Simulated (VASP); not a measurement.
**Lattice of HfW2 across functionals and dispersion corrections**

Aim: relax HfW2 at several levels and hold each cell against experiment. The levels: PBEsol, LDA, PBE, r2SCAN and PBEsol + D3(BJ). The start is a cell from a database of measured crystal structures.

Program: VASP 6.6.1. Level of theory: PBEsol; plane waves and PAW (Hf_pv, W), in the first sound run; inputs show where later runs differ. Results are calculated unless marked as measured.

## 1. Starting point

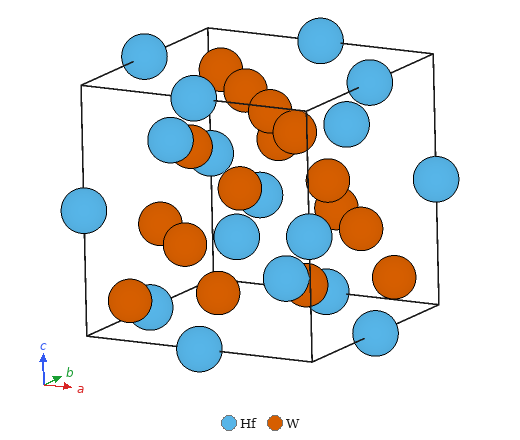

Start, viewed slightly off an axis; hafnium blue, tungsten orange. This picture shows the conventional cell, with its axes. Some periodic images of atoms are drawn too.

Structure file:

```cif
data_structure
_symmetry_space_group_name_H-M 'Fd-3m:1'
_symmetry_Int_Tables_number 227
_cell_length_a 7.5825
_cell_length_b 7.5825
_cell_length_c 7.5825
_cell_angle_alpha 90.000
_cell_angle_beta 90.000
_cell_angle_gamma 90.000
_cell_volume 435.95
loop_
_atom_site_label
_atom_site_type_symbol
_atom_site_symmetry_multiplicity
_atom_site_Wyckoff_symbol
_atom_site_fract_x
_atom_site_fract_y
_atom_site_fract_z
_atom_site_occupancy
Hf1 Hf 8 b 0.00000 0.00000 0.50000 1
W1 W 16 c 0.12500 0.12500 0.12500 1
```

## 2. Relaxation with PBEsol

Properties are meant for the cell that this level of theory prefers, so cell and atoms are relaxed first (ISIF = 3) until forces and stress are small; EDIFFG sets the threshold. PBEsol restores the gradient expansion of exchange and is tuned for the cells of solids.

Input file INCAR:

```
SYSTEM = HfW2
PREC = Accurate
ENCUT = 520
EDIFF = 1E-06
NELM = 100
ISMEAR = -1
SIGMA = 0.05
LREAL = .FALSE.
ALGO = Normal
GGA = PS
NBANDS = 28
LASPH = .TRUE.
LORBIT = 11
LWAVE = .FALSE.
LCHARG = .FALSE.
KPAR = 2
IBRION = 2
NSW = 60
ISIF = 3
EDIFFG = -0.01
```

Input file POSCAR:

```
HfW2
1.0
    0.0000000000      3.7912500000      3.7912500000
    3.7912500000      0.0000000000      3.7912500000
    3.7912500000      3.7912500000      0.0000000000
Hf W
2 4
Direct
    0.0000000000      0.0000000000      0.0000000000
    0.2500000000      0.2500000000      0.2500000000
    0.6250000000      0.6250000000      0.6250000000
    0.1250000000      0.6250000000      0.6250000000
    0.6250000000      0.6250000000      0.1250000000
    0.6250000000      0.1250000000      0.6250000000
```

Input file KPOINTS:

```
Automatic mesh
0
Gamma
6 6 6
0 0 0
```

The projector-augmented-wave data sets are Hf_pv and W (PBE family, release 64).

The run is started by

```
$ mpirun -np 2 vasp_std
```

Log:

```text
[banner, memory and clock lines left out]
running    2 mpi-ranks, on    1 nodes
 distrk:  each k-point on    1 cores,    2 groups
 distr:  one band on    1 cores,    1 groups

 POSCAR found type information on POSCAR HfW
 POSCAR found :  2 types and       6 ions
|                                                                             |
|               ----> ADVICE to this user running VASP <----                  |
|                                                                             |
|     You enforced a specific xc type in the INCAR file but a different       |
|     [... a line on the potential file left out ...]
|     I HOPE YOU KNOW WHAT YOU ARE DOING!                                     |
|                                                                             |

 LDA part: xc-table for (Slater+PW92), standard interpolation
 POSCAR, INCAR and KPOINTS ok, starting setup
 FFT: planning ... GRIDC
 FFT: planning ... GRID_SOFT
 FFT: planning ... GRID
 WAVECAR not read
 entering main loop
       N       E                     dE             d eps       ncg     rms          rms(c)
DAV:   1     0.177413195444E+03    0.17741E+03   -0.21564E+04   896   0.144E+03
DAV:   2    -0.571007886785E+02   -0.23451E+03   -0.22584E+03   996   0.381E+02
DAV:   3    -0.802922255551E+02   -0.23191E+02   -0.21906E+02  1288   0.767E+01
DAV:   4    -0.811221373576E+02   -0.82991E+00   -0.81965E+00  1216   0.137E+01
DAV:   5    -0.811444083913E+02   -0.22271E-01   -0.22191E-01  1288   0.236E+00    0.857E+01
DAV:   6    -0.785018113970E+02    0.26426E+01   -0.21126E+00  1032   0.791E+00    0.497E+01
DAV:   7    -0.774798634463E+02    0.10219E+01   -0.34964E+00   968   0.999E+00    0.549E+00
DAV:   8    -0.774659829979E+02    0.13880E-01   -0.22542E-01  1224   0.227E+00    0.154E+00
DAV:   9    -0.774623658969E+02    0.36171E-02   -0.38682E-02  1240   0.816E-01    0.132E+00
DAV:  10    -0.774613994145E+02    0.96648E-03   -0.27323E-03  1184   0.310E-01    0.186E-01
DAV:  11    -0.774614198681E+02   -0.20454E-04   -0.28038E-04  1328   0.101E-01    0.217E-01
DAV:  12    -0.774614151189E+02    0.47493E-05   -0.40454E-05  1320   0.295E-02    0.131E-02
DAV:  13    -0.774614156842E+02   -0.56531E-06   -0.17014E-06   764   0.839E-03
   1 F= -.77461416E+02 E0= -.77447472E+02  d E =-.774614E+02
 curvature:   0.00 expect dE= 0.000E+00 dE for cont linesearch  0.000E+00
 trial: gam= 0.00000 g(F)=  0.382E-50 g(S)=  0.359E+00 ort = 0.000E+00 (trialstep = 0.100E+01)
 search vector abs. value=  0.359E+00
 bond charge predicted
       N       E                     dE             d eps       ncg     rms          rms(c)
DAV:   1    -0.780153336692E+02   -0.55392E+00   -0.31688E+01   896   0.364E+01    0.210E+01
DAV:   2    -0.773546267306E+02    0.66071E+00   -0.14104E+00   896   0.748E+00    0.594E+00
DAV:   3    -0.771352893644E+02    0.21934E+00   -0.42721E-01   956   0.377E+00    0.225E+00
DAV:   4    -0.771048533511E+02    0.30436E-01   -0.80887E-02  1128   0.178E+00    0.171E+00
DAV:   5    -0.771043228230E+02    0.53053E-03   -0.43679E-03  1152   0.354E-01    0.863E-01
DAV:   6    -0.771043649302E+02   -0.42107E-04   -0.13381E-03  1184   0.175E-01    0.603E-02
DAV:   7    -0.771043270927E+02    0.37837E-04   -0.54939E-04  1308   0.976E-02    0.572E-02
DAV:   8    -0.771043168473E+02    0.10245E-04   -0.10015E-04  1312   0.414E-02    0.240E-02
DAV:   9    -0.771043158130E+02    0.10343E-05   -0.67194E-06  1088   0.141E-02    0.472E-03
DAV:  10    -0.771043159656E+02   -0.15255E-06   -0.10579E-06   636   0.521E-03
   2 F= -.77104316E+02 E0= -.77090864E+02  d E =0.357100E+00
[...]
3 F= -.77509661E+02 E0= -.77495713E+02  d E =-.482452E-01
 curvature:  -0.12 expect dE=-0.330E-04 dE for cont linesearch -0.330E-04
 ZBRENT: interpolating
 opt :   0.2642  next Energy=   -77.509693 (dE=-0.483E-01)
 bond charge predicted
       N       E                     dE             d eps       ncg     rms          rms(c)
DAV:   1    -0.775097352719E+02   -0.74068E-04   -0.13386E-03   920   0.232E-01    0.135E-01
DAV:   2    -0.775097094669E+02    0.25805E-04   -0.63608E-05   976   0.482E-02    0.364E-02
DAV:   3    -0.775097013384E+02    0.81286E-05   -0.17443E-05  1016   0.228E-02    0.147E-02
DAV:   4    -0.775097003551E+02    0.98330E-06   -0.37178E-06   904   0.125E-02
   4 F= -.77509700E+02 E0= -.77495754E+02  d E =-.482847E-01
 curvature:  -0.12 expect dE=-0.610E-06 dE for cont linesearch -0.610E-06
 trial: gam=-0.00375 g(F)=  0.567E-51 g(S)=  0.510E-05 ort = 0.135E-02 (trialstep = 0.853E+00)
 search vector abs. value=  0.172E-09
 reached required accuracy - stopping structural energy minimisation
```

The job ended after 84 s (2 MPI ranks of Intel Xeon Platinum 8259CL at 2.50GHz (Skylake/Cascade Lake), shared host; peak memory 0.52 GiB; 2.6 min of CPU time).

Lines that name or quote the potential files are left out of all logs, and their timing lines are given in words.

From OUTCAR (step 2):

```text
ion  position               nearest neighbor table
   1  0.000  0.000  0.000-   5 3.14   6 3.14   4 3.14   5 3.14   4 3.14   6 3.14   3 3.14   3 3.14
                             3 3.14   5 3.14   4 3.14   6 3.14   2 3.28   2 3.28   2 3.28   2 3.28
   2  0.250  0.250  0.250-   4 3.14   6 3.14   4 3.14   5 3.14   5 3.14   6 3.14   3 3.14   3 3.14
                             3 3.14   5 3.14   6 3.14   4 3.14   1 3.28   1 3.28   1 3.28   1 3.28
   3  0.625  0.625  0.625-   4 2.68   5 2.68   6 2.68   5 2.68   6 2.68   4 2.68   1 3.14   2 3.14
                             1 3.14   2 3.14   1 3.14   2 3.14
   4  0.125  0.625  0.625-   3 2.68   5 2.68   6 2.68   3 2.68   5 2.68   6 2.68   2 3.14   1 3.14
                             2 3.14   1 3.14   1 3.14   2 3.14
   5  0.625  0.625  0.125-   3 2.68   3 2.68   4 2.68   6 2.68   6 2.68   4 2.68   1 3.14   2 3.14
                             1 3.14   2 3.14   1 3.14   2 3.14
   6  0.625  0.125  0.625-   3 2.68   5 2.68   3 2.68   4 2.68   5 2.68   4 2.68   1 3.14   2 3.14
                             1 3.14   2 3.14   1 3.14   2 3.14

  LATTYP: Found a face centered cubic cell.
 ALAT       =     7.5825000000

 Subroutine GETGRP returns: Found 48 space group operations
 (whereof 24 operations were pure point group operations)

The static configuration has the point symmetry T_d .
 The point group associated with its full space group is O_h .

 Found     16 irreducible k-points:

   k-points           NKPTS =     16   k-points in BZ     NKDIM =     16   number of bands    NBANDS=     28

   dimension x,y,z NGX =    40 NGY =   40 NGZ =   40
   dimension x,y,z NGXF=    80 NGYF=   80 NGZF=   80

   ENCUT  =  520.0 eV  38.22 Ry    6.18 a.u.   9.97  9.97  9.97*2*pi/ulx,y,z

   NELECT =      44.0000    total number of electrons

 k-points in reciprocal lattice and weights: Automatic mesh
   0.00000000  0.00000000  0.00000000       0.005
   0.16666667  0.00000000  0.00000000       0.037
   0.33333333  0.00000000  0.00000000       0.037
   0.50000000  0.00000000  0.00000000       0.019
   0.16666667  0.16666667  0.00000000       0.028
   0.33333333  0.16666667  0.00000000       0.111
   0.50000000  0.16666667  0.00000000       0.111
  -0.33333333  0.16666667  0.00000000       0.111
  -0.16666667  0.16666667  0.00000000       0.056
[...]
-0.33333333  0.33333333  0.16666667       0.111
  -0.33333333  0.50000000  0.16666667       0.056

 average (electrostatic) potential at core
       1 -35.4249       2 -35.4249       3 -38.6187       4 -38.6187       5 -38.6187
       6 -38.6187

 E-fermi :   6.0535

 k-point     1 :       0.0000    0.0000    0.0000
  band No.  band energies     occupation
    ...
     14       2.9543      2.00000
     15       3.5060      2.00000
     16       3.5060      2.00000
     17       5.5263      1.99995
     18       5.5263      1.99995
     19       6.2269      0.06045
     20       6.2269      0.06045
     21       6.2269      0.06045
     22       7.3185      0.00000
     23       7.3185      0.00000
    ...

 k-point     2 :       0.1667    0.0000    0.0000
  band No.  band energies     occupation
    ...
     17       5.4771      1.99998
     18       5.4771      1.99998
     19       5.6316      1.99957
     20       5.9520      1.76768
     21       5.9520      1.76768
     22       7.2521      0.00000
     23       7.3637      0.00000
     24       7.3637      0.00000
     25       7.8539      0.00000
     26       7.8539      0.00000
    ...

 k-point     3 :       0.3333    0.0000    0.0000
  band No.  band energies     occupation
    ...
     18       5.1506      2.00000
     19       5.1506      2.00000
     20       5.4245      1.99999
     21       5.4245      1.99999
     22       6.1048      0.52784
     23       7.4886      0.00000
     24       7.4886      0.00000
     25       7.6420      0.00000
     26       7.6420      0.00000
     27       7.6958      0.00000
    ...

  Total       -0.0145338     -0.0145338     -0.0145338      0.0000000      0.0000000      0.0000000
  in kB       -0.2189964     -0.2189964     -0.2189964      0.0000000      0.0000000      0.0000000
  external PRESSURE =      -0.2189964 kB  Pullay stress =       0.0000000 kB

  energy-cutoff  :      520.00
  volume of cell :      106.33
      direct lattice vectors                 reciprocal lattice vectors
     0.000000000  3.760174179  3.760174179    -0.132972564  0.132972564  0.132972564
     3.760174179  0.000000000  3.760174179     0.132972564 -0.132972564  0.132972564
     3.760174179  3.760174179  0.000000000     0.132972564  0.132972564 -0.132972564

 POSITION                                       TOTAL-FORCE (eV/Angst)
 -----------------------------------------------------------------------------------
      7.52035      3.76017      3.76017        -0.000000     -0.000000     -0.000000
      1.88009      1.88009      1.88009         0.000000      0.000000      0.000000
      4.70022      4.70022      4.70022        -0.000000     -0.000000      0.000000
      4.70022      2.82013      2.82013        -0.000000     -0.000000      0.000000
      2.82013      2.82013      4.70022        -0.000000     -0.000000      0.000000
      2.82013      4.70022      2.82013        -0.000000     -0.000000      0.000000
 -----------------------------------------------------------------------------------
    total drift:                               -0.000000     -0.000000      0.000000

  FREE ENERGIE OF THE ION-ELECTRON SYSTEM (eV)
  ---------------------------------------------------
  free  energy   TOTEN  =       -77.5097003551 eV

  energy  without entropy=      -77.4818075269  energy(sigma->0) =      -77.49575394

 reached required accuracy - stopping structural energy minimisation

 total charge
# of ion       s       p       d       tot
------------------------------------------
    1        0.339   6.507   1.497   8.343
    2        0.339   6.507   1.497   8.343
    3        0.735   0.688   4.246   5.670
    4        0.735   0.688   4.246   5.670
    5        0.735   0.688   4.246   5.670
    6        0.735   0.688   4.246   5.670
--------------------------------------------------
tot          3.620  15.765  19.981  39.366

[... 3 further parts left out ...]
```

CONTCAR:

```
HfW2
   1.00000000000000
     0.0000000000000000    3.7601741787030871    3.7601741787030871
     3.7601741787030871    0.0000000000000000    3.7601741787030871
     3.7601741787030871    3.7601741787030871    0.0000000000000000
  Hf              W
     2     4
Direct
     0.0000000000000000    1.0000000000000000    1.0000000000000000
     0.2500000000000000    0.2500000000000000    0.2500000000000000
     0.6250000000000000    0.6250000000000000    0.6250000000000000
     0.1250000000000000    0.6250000000000000    0.6250000000000000
     0.6250000000000000    0.6250000000000000    0.1250000000000000
     0.6250000000000000    0.1250000000000000    0.6250000000000000
```

The k-mesh is coarse for a metal. Harder data sets than Hf_pv exist (the GW ones), and pressures, volumes and forces can shift noticeably with them. The PAW data sets were made with PBE, which is usual practice but a small mismatch for other functionals. The data set W keeps the semicore shell frozen, which is cheaper and a little less accurate. The run keeps the 48 symmetry operations of its start, so it cannot find a distortion of lower symmetry.

The steps of the relaxation:

| step | energy less that of the first step (eV) | largest force (eV/Å) | pressure (GPa) | volume (Å³) |
| --- | --- | --- | --- | --- |
| 1 | 0.0000 | 0.0000 | -5.67 | 108.99 |
| 2 | 0.3571 | 0.0000 | 19.17 | 99.15 |
| 3 | -0.0482 | 0.0000 | -0.16 | 106.39 |
| 4 | -0.0483 | 0.0000 | -0.02 | 106.33 |

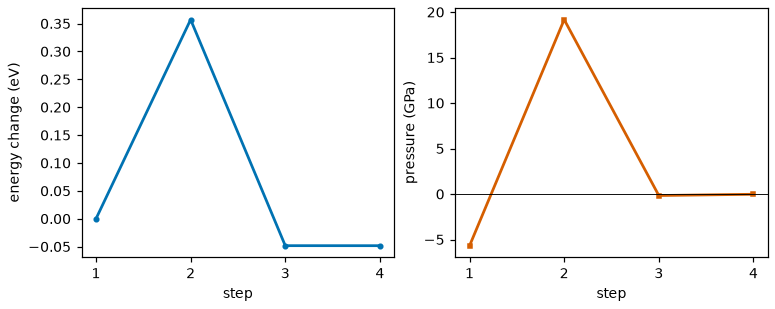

Energy and pressure along the relaxation.

```csv
"conventional cell, symmetrised",before,after,change
a (Å),7.582,7.520,-0.8 %
b (Å),7.582,7.520,-0.8 %
c (Å),7.582,7.520,-0.8 %
volume (Å³/atom),18.16,17.72,-2.4 %
```

Final coordinates:

```cif
data_structure
_symmetry_space_group_name_H-M 'P 1'
_symmetry_Int_Tables_number 1
_cell_length_a 5.3177
_cell_length_b 5.3177
_cell_length_c 5.3177
_cell_angle_alpha 60.000
_cell_angle_beta 60.000
_cell_angle_gamma 60.000
_cell_volume 106.33
loop_
_atom_site_label
_atom_site_type_symbol
_atom_site_fract_x
_atom_site_fract_y
_atom_site_fract_z
_atom_site_occupancy
Hf1 Hf 0.00000 0.00000 0.00000 1
Hf2 Hf 0.25000 0.25000 0.25000 1
W3 W 0.62500 0.62500 0.62500 1
W4 W 0.12500 0.62500 0.62500 1
W5 W 0.62500 0.62500 0.12500 1
W6 W 0.62500 0.12500 0.62500 1
```

Numbers from this step:

| Quantity | Value |
| --- | --- |
| electrons | 44 |
| bands | 28 |
| irreducible k-points | 16 |
| symmetry operations | 48 |
| free energy (TOTEN) | -77.5097 eV |
| energy at zero smearing | -77.4958 eV |
| Fermi energy | 6.053 eV |
| pressure | -0.02190 GPa |
| metallic | yes |
| SCF cycles over all ionic steps | 37 |

It ends with forces that vanish by symmetry and a pressure of -0.02 GPa. The volume lies -2.4 % from that of the database's start, which holds the thermal and zero-point expansion of its experiment. The conventional cell has a = 7.520 Å.

(Continued in part 2 of 3.)

[Lines on the potential files, build, host, timing and source positions are cut from VASP's logs without a mark.]

[Logs are printed without paths, hosts, clocks, repeated set-up lines and the standing remarks that a program may print on its own settings, such as how far it seeks lower states.]

[Hosts, paths, dates, database ids (printed as entryN), source tags and the programs' standing remarks are cut or masked in the printed files.]

[A measured line is paired with the nearest computed mode of its activity, which favours agreement.]

[In band tables of VASP the shares of atoms and orbitals are scaled to a sum of 1 inside the atoms' spheres.]
